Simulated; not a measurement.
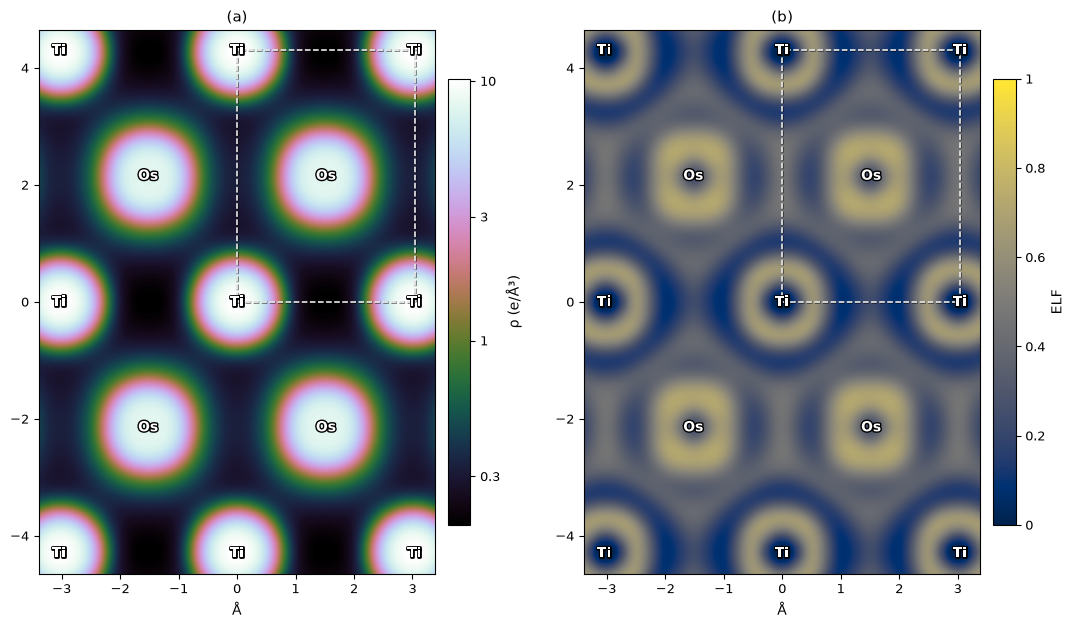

TiOs. (a) valence pseudo-density; (b) electron localisation function on the (101̄) plane of the conventional cell.

Space group Pmmm; changed on purpose from its base cell (engineering shear strain xy +0.0000, strain +e along x and -e along y -0.0267); computed without spin polarisation.

Level of theory: DFT LDA, scalar-relativistic, plane waves, PAW.

```yaml
crystal:
  lattice:
    - [-2.95867, 0.00000, 0.00000]
    - [0.00000, 0.00000, -3.03983]
    - [0.00000, -3.12099, 0.00000]
  atoms:
    - { symbol: Ti, position: [0.50000, 0.50000, 0.50000] }
    - { symbol: Os, position: [0.00000, 0.00000, 0.00000] }
```

> Interpret the plot.

Atoms in the plane: Ti and Os. Ti–Os (2.63 Å): ρ is about 0.4 e/Å³ halfway; the ELF is about 0.35 at the midpoint. Ti–Ti (3.04 Å): the density is about 0.2 e/Å³ at the midpoint; the ELF is about 0.25 at the midpoint: no localised pair shows between them. Os–Os (3.04 Å): the density is about 0.33 e/Å³ at the midpoint; the ELF is about 0.45 at the midpoint. Between the atoms the lowest density in this plane is 0.19 e/Å³. The features right at Ti and Os lie inside the PAW spheres, where the map follows smoothed inner orbitals and isn't to be read closely.

> Does the calculation make it a metal, or give it a gap?

It is gapless in this calculation (a metal or semimetal).

Cost: the LDA single point behind this (2 atoms in its input) needed 37 s of wall time on one thread of Arm Neoverse N1, with a peak memory of 0.53 GiB. The command was `dft run input.yaml --threads 1 --pin off --max-ram 2048MiB --backend cpu --events-out ev --progress --plain --runs-dir out`. The host was shared with other jobs. The program was a development build.
